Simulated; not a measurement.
# AlAs (F-43m): modes against biaxial strain in the (111) plane, part 2 of 3

Wanted: the shifts of the zone-centre modes of AlAs (F-43m) with strain.

DFT PBE, scalar-relativistic, plane waves, PAW; PAW set soft_1.

So far. Step 3 (Tight relaxation): The forces vanish by symmetry and the pressure is 0.006 GPa, within the tolerances set. The cell now holds 23.49 Å³/atom.

**4. Zone-centre response at rest**

The modes at rest are the reference of the series, and the response to a field gives the dielectric tensor and the Born charges.

Input file input.yaml:

```yaml
crystal:
  lattice:
    - [0.0, 2.8640192808, 2.8640192808]
    - [2.8640192808, 0.0, 2.8640192808]
    - [2.8640192808, 2.8640192808, 0.0]
  atoms:
    - { symbol: Al, position: [0.0, 0.0, 0.0] }
    - { symbol: As, position: [0.75, 0.75, 0.75] }
kpoints:
  mp_grid: { grid: [12, 12, 12] }
hamiltonian:
  xc: pbe
  pseudopotentials: { kind: paw, paw: { folder: soft_1 } }
scf:
  occupations: { method: fixed }
output:
  eigenvalues: true
phonons:
  method: dfpt
  dielectric: true
  rigid_motions: translations
```

On the command line:

```
> dft run input.yaml --threads 4 --pin off --max-ram 10240MiB --backend cpu --events-out ev --progress --plain --runs-dir out
```

Numbers of over 12 decimals in the logs are rounded to 6 here.

Log:

```text
[...]
Crystal: 2 atoms, lattice volume = 46.985 Å³
Basis set: ecut = 420 eV, 941 PW (Γ), exchange–correlation on 60×60×60 points (8 copies of the dense FFT grid, shifted against one another)
Bands: 13, of which v1, the nominal top of the filled ones, is band 9 counted from 1 (8 counted from 0)
Symmetry: 24 space group operations
k-points: 280 of 1728 (irreducible under 4 space group operations, time reversal used)
[...]
SCF iter   1: F=—  HF=-5394.743495 eV  |F-HF|=—  |Δ(HF+E_count)|=         —  Δρ=3.51e-2  dr2=6.55e-1  ethr=3.10e-3  ⟨swp⟩=4.6  Hψ=18702  notcnv=0  defer=459
[...]
SCF iter   8: F=-5394.624367 eV  HF=-5394.624367 eV  |F-HF|=2.55e-11  |Δ(HF+E_count)|=   1.77e-9  Δρ=2.07e-7  dr2=1.91e-11  ethr=1.00e-12  ⟨swp⟩=8.2  Hψ=22206  notcnv=0
SCF 1 converged in 8 iterations: F = -5394.624367 eV  dr2 = 1.91e-11
[...]
NSCF: frozen V_eff on 1 k-points
DFPT response loops at Γ: preconditioner auto → none (the input reference at scf.mixing.eps_inf says where Resta's filter doesn't serve); β = 0.50; Broyden in place of MSR1
── the response to a field inside a basis, on 12×12×12 k-points: an SCF that follows is theirs, and a resumed run solves both again ──
Bands: 10, of which v1, the nominal top of the filled ones, is band 9 counted from 1 (8 counted from 0)
k-points: 182 of 1728 (irreducible under 6 space group operations, time reversal used)
[...]
Eigensolver: Dense (182 Hₖ)
SCF iter   1: F=—  HF=-5394.622826 eV  |F-HF|=—  |Δ(HF+E_count)|=         —  Δρ=6.34e-5  dr2=7.28e-7  ethr=1.00e-1
[...]
SCF iter   3: F=-5394.622827 eV  HF=-5394.622827 eV  |F-HF|=1.38e-8  |Δ(HF+E_count)|=   3.44e-7  Δρ=7.86e-6  dr2=2.49e-8  ethr=1.38e-9
SCF 1 converged in 3 iterations: F = -5394.622827 eV  dr2 = 2.49e-8
[...]
WARN: field response: ε∞ stands inside a basis, on 12×12×12 points; the force constants stand on the 12×12×12 k-mesh, whose period is 13.29 times the interband length at k = (0.0000, 0.0000, 0.0000), direct gap 1.779 eV, under 14: take them and everything formed from them as unconverged, and compare with a denser kpoints.mp_grid
SCF converged after 8 iterations
Free energy (F): -5394.624367 eV
[...]
Internal energy: -5394.624367 eV  (E = F + TS)
E sigma→0 (E₀):  -5394.624367 eV
Fermi energy:    5.736436 eV
[...]
--- Band table (eV; the first three rows and the last of 280) ---
  k-point 0: bands = [... 5 lower, -5.9311, 5.7364, 5.7364, 5.7364, 7.5154, 9.9792, 9.9792, 9.9792]
  k-point 1: bands = [... 5 lower, -5.8658, 4.9472, 5.6632, 5.6632, 8.0703, 10.0787, 10.1115, 10.1115]
  k-point 2: bands = [... 5 lower, -5.6761, 3.6643, 5.4839, 5.4839, 8.3817, 10.4016, 10.4016, 10.7818]
  k-point 279: bands = [... 5 lower, -4.0550, 0.7545, 2.7011, 3.0400, 10.0528, 11.2024, 11.3213, 11.7629]
--- Phonons (Γ-DFPT): 2 representative perturbations + reference, on 280 of 1728 k-points (Σ response iterations 6) ---
  k mesh reduced under 4 symmetry operations, with k and −k counted as one. Each operation leaves every solved perturbation unchanged. A smaller set is not considered because the run solves the response to a homogeneous field
  ASR residual: 1.203e-4 → 0.000e0 eV/Å²; symmetrization residual: 1.690e-6 eV/Å²
  ASR residual per site (eV/Å²): 3.17e-5 1.20e-4
  Γ frequencies (cm⁻¹): 0.00 0.00 0.00 345.39 345.39 345.39
  ε∞ (high-frequency dielectric tensor):
        9.493670    -0.000000     0.000000
       -0.000000     9.493670     0.000000
        0.000000     0.000000     9.493670
  ε⁰ (static dielectric tensor: ions relaxed, cell fixed):
       11.562291    -0.000000    -0.000000
       -0.000000    11.562291     0.000000
       -0.000000     0.000000    11.562291
  ε⁰ − ε∞ (ionic part):
        2.068621     0.000000    -0.000000
        0.000000     2.068621     0.000000
       -0.000000     0.000000     2.068621
  softest optical mode at Γ: 345.39 cm⁻¹; the repairs (sum rule, projections) moved no ω² at Γ by more than (0.73 cm⁻¹)²
  Born effective charges Z* (e; rows j = field, columns β = displacement):
    site 0:
         2.16203    0.00000   -0.00000
        -0.00000    2.16203    0.00000
        -0.00000    0.00000    2.16203
    site 1:
        -2.16203   -0.00000    0.00000
         0.00000   -2.16203   -0.00000
         0.00000   -0.00000   -2.16203
  Z* charge neutrality: 1.321e-4 e pre-enforcement
  solved inside a basis spanned on kpoints, on 12×12×12 k-points, its susceptibility summed on 16×16×16: ε∞ is read to err by 2.8e-2, Z* by 1.6e-2 e (field_mesh: kpoints solves on kpoints); Z* is corrected for what the basis lacks
  optical modes at Γ without the LO–TO term, one row a degenerate level:
      ω (cm⁻¹)  modes    IR ((D/Å)²/amu)
        345.39      3            16.3088
  optical modes at Γ + LO–TO along q̂ = [1.0000, 0.0000, 0.0000]:
      ω (cm⁻¹)  modes    IR ((D/Å)²/amu)
        345.39      2            10.8725
        381.17      1             5.4363
  optical modes at Γ + LO–TO along q̂ = [0.0000, 1.0000, 0.0000]:
      ω (cm⁻¹)  modes    IR ((D/Å)²/amu)
        345.39      2            10.8725
        381.17      1             5.4363
  optical modes at Γ + LO–TO along q̂ = [0.0000, 0.0000, 1.0000]:
      ω (cm⁻¹)  modes    IR ((D/Å)²/amu)
        345.39      2            10.8725
        381.17      1             5.4363
```

The job ended after 27 s (4 threads of Intel Xeon Platinum 8375C at 2.90GHz (Ice Lake), shared host; peak memory 0.92 GiB).

This step gave:

```yaml
sum_rule_residual_before_enforcement: 1.20e-4 eV/Å²
miss_of_the_charge_sum_rule: 1.32e-4 e
estimated_error_of_the_dielectric_tensor: 0.02768
estimated_error_of_the_born_charges: 0.01575 e
point_group: -43m
highest_optical_mode_at_the_zone_centre_no_lo_to_term: 345.4 cm⁻¹
lowest_optical_zone_centre_mode: 345.4 cm⁻¹
mean_high_frequency_dielectric_constant: 9.494
largest_born_charge_third_of_the_trace: 2.162 e
mean_static_dielectric_constant: 11.56
top_of_the_zone_centre_spectrum_with_the_field: 381.2 cm⁻¹
```

Without the LO-TO term. Patterns of degenerate modes are one choice out of their space. The modes at Γ (shares of kinetic energy by element, %):

```csv
mode,frequency (cm⁻¹),symmetry,Al %,As %
1,0.0,acoustic,26,74
2,0.0,acoustic,26,74
3,0.0,acoustic,26,74
4,345.4,T2,74,26
5,345.4,T2,74,26
6,345.4,T2,74,26
```

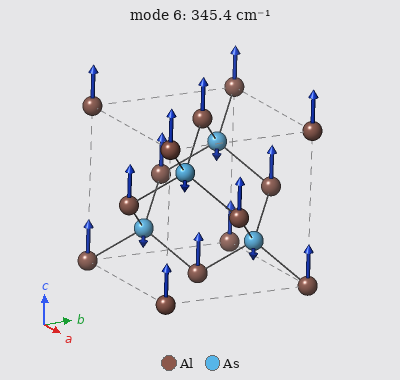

Displacement patterns of mode 6 at Γ; arrows are exaggerated. Bonds to atoms that aren't drawn are left out. Some periodic images of atoms are drawn too.

Optical modes at the zone centre, without and with the macroscopic field of the longitudinal modes; each column is sorted by frequency, so a row need not hold one and the same mode. Modes with and without the field, by row:

```csv
rank among optical modes,no field (cm⁻¹),"q along (1, 0, 0) (cm⁻¹)"
1,345.4,345.4
2,345.4,345.4
3,345.4,381.2
```

Born charge (rows field, columns displacement) (e), principal values of the symmetric part by kind of site:

```csv
atom,atoms with these values,low,middle,high,mean
Al1,1,2.16,2.16,2.16,2.16
As2,1,-2.16,-2.16,-2.16,-2.16
```

In full for As2:

```
-2.16  0.00  0.00
 0.00 -2.16  0.00
 0.00  0.00 -2.16
```

High-frequency dielectric tensor:

```
9.49 0.00 0.00
0.00 9.49 0.00
0.00 0.00 9.49
```

Static dielectric tensor (ions relaxed, fixed cell):

```
11.56  0.00  0.00
 0.00 11.56  0.00
 0.00  0.00 11.56
```

Transverse modes. Infrared lines, with heights relative to the strongest:

```csv
position (cm⁻¹),label,relative intensity
345,T2,100
```

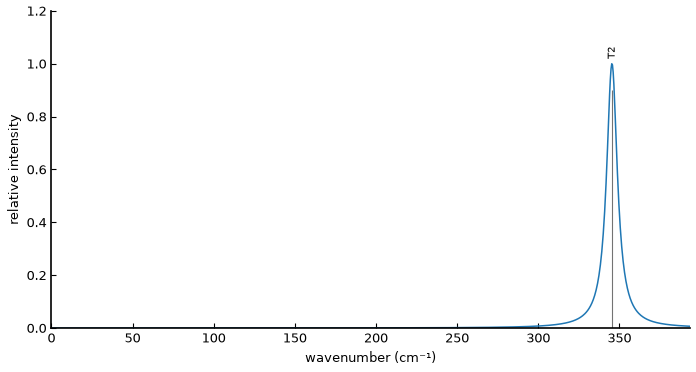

The infrared spectrum, broadened with Lorentzians of width 8 cm⁻¹; bars mark the lines.

Before it was imposed, the acoustic sum rule was missed by 1.2e-4 eV/Å² and the charge sum rule by 1.3e-4 e. Small misses are needed for a sound result but don't prove that mesh and cutoff are converged. The lowest optical mode is real, 345 cm⁻¹.

The log warns of the k mesh: “the force constants stand on the 12×12×12 k-mesh, whose period is 13.29 times the interband length at k = (0.0000, 0.0000, 0.0000), direct gap 1.779 eV, under 14: take them and everything formed from them as unconverged”. So the frequencies of this run count as unconverged too.

**5. A member of the series: biaxial strain of +4 % in the (111) plane**

The cell takes a biaxial strain of +4 % in the (111) plane. The strained lengths are held, while the rest of the cell and the atoms relax.

input.yaml, the sections that differ from step 4:

```yaml
crystal:
  lattice:
    - [-0.1026224214, 2.8759576306, 2.8759576306]
    - [2.8759576306, -0.1026224214, 2.8759576306]
    - [2.8759576306, 2.8759576306, -0.1026224214]
  atoms:
    - { symbol: Al, position: [0.0019236897, 0.0019236897, 0.0019236897] }
    - { symbol: As, position: [0.7480763103, 0.7480763103, 0.7480763103] }
  conventional_axes: [[-1, 1, 0], [0, -1, 1], [1, 1, 1]]
output:
  forces: true
  stress: true
  eigenvalues: true
relax:
  adjacent_minimum: "off"
  f_tol: 0.001
  max_steps: 60
  cell: { stress_tol: 0.01, fix: [a, b, gamma] }
# kpoints, hamiltonian, scf: as in step 4
# phonons: removed
```

Log:

```text
[...]
Crystal: 2 atoms, lattice volume = 50.120 Å³
Basis set: ecut = 420 eV, 971 PW (Γ), exchange–correlation on 60×60×60 points (8 copies of the dense FFT grid, shifted against one another)
Bands: 13, of which v1, the nominal top of the filled ones, is band 9 counted from 1 (8 counted from 0)
Symmetry: 6 space group operations
[...]
k-points: 189 of 1728 (time reversal used)
[...]
k-point 188: bands = [... 5 lower, -4.8609, 0.0833, 4.1518, 4.1518, 6.4951, 9.4930, 9.4930, 12.4039]
--- Relaxed structure (3 steps of the walk, 3 accepted, 1 SCFs on fresh bases) ---
[...]
cell:  # Å, volume = 49.9070 Å³
    - [-0.110632, 2.867948, 2.867948]
    - [2.867948, -0.110632, 2.867948]
    - [2.867948, 2.867948, -0.110632]
  atoms:
    - { symbol: Al, position: [0.00249196, 0.00249196, 0.00249196] }
    - { symbol: As, position: [0.747508, 0.747508, 0.747508] }
[key lines of the parts left out:]
SCF converged after 6 iterations
Free energy (F): -5394.558636 eV
Fermi energy:    5.356556 eV
P = ⅓ Tr σ = -3.5040 GPa (-35.040 kbar)
```

The job ended after 8.4 s (4 threads; peak memory 0.52 GiB).

The steps of the relaxation:

```csv
step,energy less that of the first step (eV),largest force component (eV/Å),pressure (GPa),volume (Å³)
1,0.0000,0.0302,-3.70,50.12
2,-0.0005,0.0093,-3.45,49.85
3,-0.0005,0.0004,-3.50,49.91
4*,-0.0005,0.0004,-3.50,49.91
```

Relaxation steps marked * repeat the geometry before them on a plane-wave basis chosen anew for their cell, so energy and pressure can jump there.

The run keeps the 6 symmetry operations that it works with, so distortions that break them were not tested.

```csv
"conventional cell, symmetrised",before,after,change
a (Å),4.212,4.212,-0.0 %
b (Å),4.212,4.212,-0.0 %
c (Å),9.785,9.743,-0.4 %
volume (Å³/atom),25.06,24.95,-0.4 %
```

The relaxed structure:

```xyz
2
Lattice="-0.1106 2.8679 2.8679 2.8679 -0.1106 2.8679 2.8679 2.8679 -0.1106" Properties=species:S:1:pos:R:3 pbc="T T T"
Al    0.0140    0.0140    0.0140
As    4.2049    4.2049    4.2049
```

This step gave:

| Item | Value |
| --- | --- |
| pressure | -3.504 GPa |
| gap on the k-mesh | 1.020 eV |
| volume per atom | 24.95 Å³ |

The largest force component left is 0.36 meV/Å.

**6. Modes of this member: biaxial strain of +4 % in the (111) plane**

The zone-centre modes follow for biaxial strain of +4 % in the (111) plane, with the response to a field.

input.yaml, the sections that differ from step 5:

```yaml
crystal:
  lattice:
    - [-0.1106318491, 2.8679482029, 2.8679482029]
    - [2.8679482029, -0.1106318491, 2.8679482029]
    - [2.8679482029, 2.8679482029, -0.1106318491]
  atoms:
    - { symbol: Al, position: [0.0024919628, 0.0024919628, 0.0024919628] }
    - { symbol: As, position: [0.7475080372, 0.7475080372, 0.7475080372] }
output:
  eigenvalues: true
phonons:
  method: dfpt
  dielectric: true
  rigid_motions: translations
# kpoints, hamiltonian, scf: as in step 5
# relax: removed
```

Log:

```text
[...]
Crystal: 2 atoms, lattice volume = 49.907 Å³
Basis set: ecut = 420 eV, 971 PW (Γ), exchange–correlation on 60×60×60 points (8 copies of the dense FFT grid, shifted against one another)
Bands: 13, of which v1, the nominal top of the filled ones, is band 9 counted from 1 (8 counted from 0)
Symmetry: 6 space group operations
k-points: 476 of 1728 (irreducible under 2 space group operations, time reversal used)
[...]
SCF iter   1: F=—  HF=-5394.670780 eV  |F-HF|=—  |Δ(HF+E_count)|=         —  Δρ=3.29e-2  dr2=6.35e-1  ethr=3.10e-3  ⟨swp⟩=4.7  Hψ=31636  notcnv=0  defer=868
[...]
SCF iter   9: F=-5394.558636 eV  HF=-5394.558636 eV  |F-HF|=5.46e-12  |Δ(HF+E_count)|=  4.75e-10  Δρ=8.47e-8  dr2=3.06e-12  ethr=1.00e-12  ⟨swp⟩=7.5  Hψ=36225  notcnv=0
SCF 1 converged in 9 iterations: F = -5394.558636 eV  dr2 = 3.06e-12
[...]
Bands: 10, of which v1, the nominal top of the filled ones, is band 9 counted from 1 (8 counted from 0)
k-points: 280
[...]
Eigensolver: Dense (280 Hₖ)
SCF iter   1: F=—  HF=-5394.557078 eV  |F-HF|=—  |Δ(HF+E_count)|=         —  Δρ=6.79e-5  dr2=8.30e-7  ethr=1.00e-1
[...]
SCF iter   3: F=-5394.557080 eV  HF=-5394.557080 eV  |F-HF|=1.18e-8  |Δ(HF+E_count)|=   5.46e-7  Δρ=8.40e-6  dr2=3.15e-8  ethr=1.54e-9
SCF 1 converged in 3 iterations: F = -5394.557080 eV  dr2 = 3.15e-8
[...]
SCF converged after 9 iterations
Free energy (F): -5394.558636 eV
[...]
Internal energy: -5394.558636 eV  (E = F + TS)
E sigma→0 (E₀):  -5394.558636 eV
Fermi energy:    5.356556 eV
[...]
--- Band table (eV; the first three rows and the last of 476) ---
  k-point 0: bands = [... 5 lower, -6.2222, 5.0246, 5.0246, 5.3566, 6.3764, 9.0863, 9.0863, 9.7752]
  k-point 1: bands = [... 5 lower, -6.1640, 4.2275, 4.9670, 5.2612, 7.0075, 9.2077, 9.2212, 9.8434]
  k-point 2: bands = [... 5 lower, -5.9956, 3.0022, 4.8247, 5.0831, 7.4756, 9.4927, 9.7226, 10.1531]
  k-point 475: bands = [... 5 lower, -4.8609, 0.0833, 4.1518, 4.1518, 6.4951, 9.4930, 9.4930, 12.4039]
[...]
ASR residual: 2.918e-5 → 0.000e0 eV/Å²; symmetrization residual: 1.480e-6 eV/Å²
  ASR residual per site (eV/Å²): 2.48e-6 2.92e-5
  Γ frequencies (cm⁻¹): 0.00 0.00 0.00 313.44 313.44 335.48
  ε∞ (high-frequency dielectric tensor):
       10.149356    -0.196770    -0.196770
       -0.196770    10.149356    -0.196770
       -0.196770    -0.196770    10.149356
  ε⁰ (static dielectric tensor: ions relaxed, cell fixed):
       12.556169    -0.463461    -0.463461
       -0.463461    12.556169    -0.463461
       -0.463461    -0.463461    12.556169
  ε⁰ − ε∞ (ionic part):
        2.406814    -0.266691    -0.266691
       -0.266691     2.406814    -0.266691
       -0.266691    -0.266691     2.406814
[...]
Born effective charges Z* (e; rows j = field, columns β = displacement):
    site 0:
         2.21910   -0.07972   -0.07972
        -0.07972    2.21910   -0.07972
        -0.07972   -0.07972    2.21910
    site 1:
        -2.21910    0.07972    0.07972
         0.07972   -2.21910    0.07972
         0.07972    0.07972   -2.21910
  Z* charge neutrality: 2.092e-4 e pre-enforcement
  solved inside a basis spanned on kpoints, on 14×14×14 k-points transformed towards the longest dipole: ε∞ is read to err by 3.0e-2, Z* by 1.6e-2 e (field_mesh: kpoints solves on kpoints); Z* is corrected for what the basis lacks
  optical modes at Γ without the LO–TO term, one row a degenerate level:
      ω (cm⁻¹)  modes    IR ((D/Å)²/amu)
        313.44      2            12.2918
        335.48      1             4.9336
  optical modes at Γ + LO–TO along q̂ = [1.0000, 0.0000, 0.0000]:
      ω (cm⁻¹)  modes    IR ((D/Å)²/amu)
        313.44      1             6.1459
        326.15      1             5.6482
        358.60      1             5.4314
  optical modes at Γ + LO–TO along q̂ = [0.0000, 1.0000, 0.0000]:
      ω (cm⁻¹)  modes    IR ((D/Å)²/amu)
        313.44      1             6.1459
        326.15      1             5.6482
        358.60      1             5.4314
  optical modes at Γ + LO–TO along q̂ = [0.0000, 0.0000, 1.0000]:
      ω (cm⁻¹)  modes    IR ((D/Å)²/amu)
        313.44      1             6.1459
        326.15      1             5.6482
        358.60      1             5.4314
```

Elapsed: 36 s, on 4 threads; peak memory 1.3 GiB.

This step gave:

| Quantity | Value |
| --- | --- |
| sum-rule residual before enforcement | 2.92e-5 eV/Å² |
| miss of the charge sum rule | 2.09e-4 e |
| estimated error of the dielectric tensor | 0.02994 |
| estimated error of the Born charges | 0.01585 e |
| point group | 3m |
| highest optical mode at the zone centre (no LO-TO term) | 335.5 cm⁻¹ |
| lowest optical zone-centre mode | 313.4 cm⁻¹ |
| mean high-frequency dielectric constant | 10.15 |
| largest Born charge (third of the trace) | 2.219 e |
| mean static dielectric constant | 12.56 |
| top of the zone-centre spectrum with the field | 358.6 cm⁻¹ |

Without the LO-TO term. Patterns of degenerate modes are one choice out of their space. The modes at Γ (shares of kinetic energy by element, %):

```csv
mode,frequency (cm⁻¹),symmetry,Al %,As %
1,0.0,acoustic,26,74
2,0.0,acoustic,26,74
3,0.0,acoustic,26,74
4,313.4,E,74,26
5,313.4,E,74,26
6,335.5,A1,74,26
```

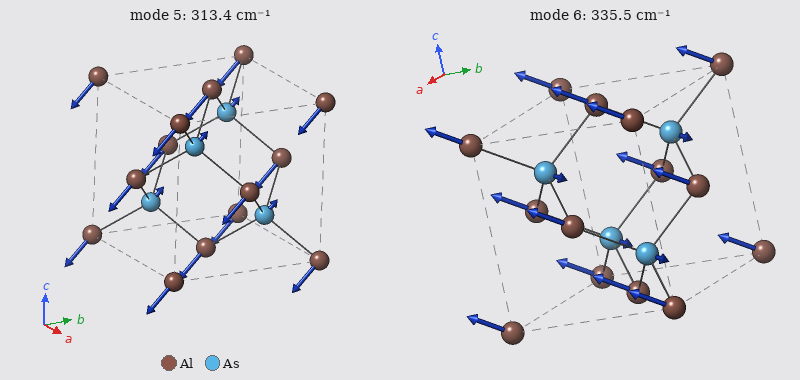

Displacement patterns of modes 5 and 6 at Γ; arrows are exaggerated. Bonds to atoms that aren't drawn are left out. Some periodic images of atoms are drawn too.

Transverse modes. Infrared lines, with heights relative to the strongest:

```csv
position (cm⁻¹),label,relative intensity
313,E,100
336,A1,40
```

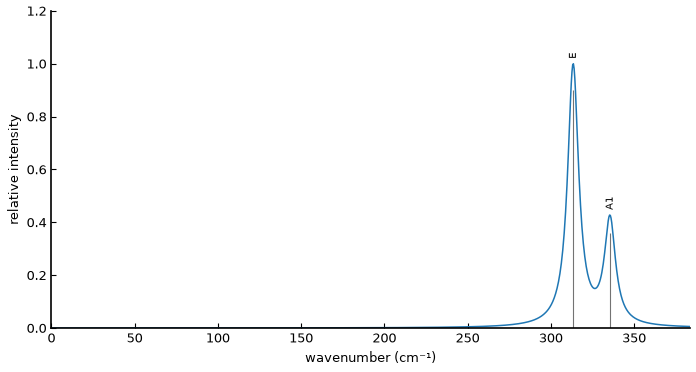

The infrared spectrum, broadened with Lorentzians of width 8 cm⁻¹; bars mark the lines.

Without the LO-TO term the lowest optical mode is real, 313 cm⁻¹, and the highest lies at 335.5 cm⁻¹.

The log warns of the k mesh: “the force constants stand on the 12×12×12 k-mesh, whose period is 11.60 times the interband length at k = (0.0000, 0.0000, 0.0000), direct gap 1.020 eV, under 14: take them and everything formed from them as unconverged”. So the frequencies of this run count as unconverged too.

[end of part 2 of 3]

[Logs are printed without paths, hosts, clocks, repeated set-up lines and the standing remarks that a program may print on its own settings, such as how far it seeks lower states.]

[Hosts, paths, dates, database ids (printed as entryN), source tags and the programs' standing remarks are cut or masked in the printed files.]
